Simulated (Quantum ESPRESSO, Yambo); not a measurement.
Two runs on MgO (Periclase).

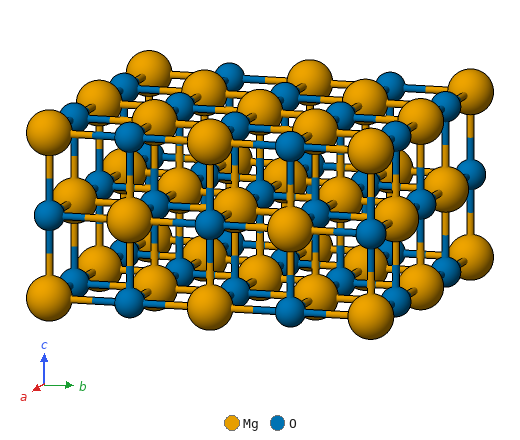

The structure (magnesium orange, oxygen blue). 2×2×1 conventional cells are drawn. Some periodic images of atoms are drawn too.

The database entry behind the starting cell differs from later determinations by our own check (about 0.1 % long), so it need not match the best structure at ambient conditions.

```xyz
2
Lattice="0.0000 2.1085 2.1085 2.1085 0.0000 2.1085 2.1085 2.1085 0.0000" Properties=species:S:1:pos:R:3 pbc="T T T"
Mg    0.0000    0.0000    0.0000
O     2.1085    2.1085    2.1085
```

The cell and positions come from the Crystallography Open Database and are kept as given unless a step says otherwise.

The first (Yambo, G0W0 on PBE, norm-conserving files, 8×8×8 mesh, 98 bands, screening to 231.3 eV, Godby-Needs plasmon pole) moved the gap on the mesh from 4.73 eV to 6.97 eV.

**Question.** What gap does the second give (Yambo, one-shot COHSEX on PBE, norm-conserving files, 8×8×8 mesh, 98 bands, screening to 231.3 eV, static)?

9.06 eV, that is +2.09 eV from the first. The static limit lacks the factor Z and usually overshoots.

In the one-shot COHSEX run levels were corrected at 1 k point alone, so a gap called «on the mesh» is the least over those, and an edge elsewhere would be missed.

Wall times in the study that this comes from, which may hold more runs than are used here (PBE, MgO, 2 atoms, k-mesh 8×8×8, cutoff 76 Ry), all on 4 MPI ranks of Arm Neoverse V1, shared host:

| program | run | bands | wall time |
| --- | --- | --- | --- |
| Quantum ESPRESSO's pw.x | SCF | – | 2.2 s |
| Quantum ESPRESSO's pw.x | states at fixed density | 229 | 28 s |

Each time is that of one step. Some steps read the files of earlier runs, which need not all be listed here.

[Paths, hosts, dates, memory and timing lines, banners, echoed tables and standing remarks are left out of the program output.]

[Logs are printed without paths, hosts, clocks, repeated set-up lines and the standing remarks that a program may print on its own settings, such as how far it seeks lower states.]

[Runs of the session that timed out or met a known fault of the program may be left out.]

[Hosts, paths, dates, database ids (printed as entryN), source tags and the programs' standing remarks are cut or masked in the printed files.]

[This study's Quantum ESPRESSO runs used version 7.5.]
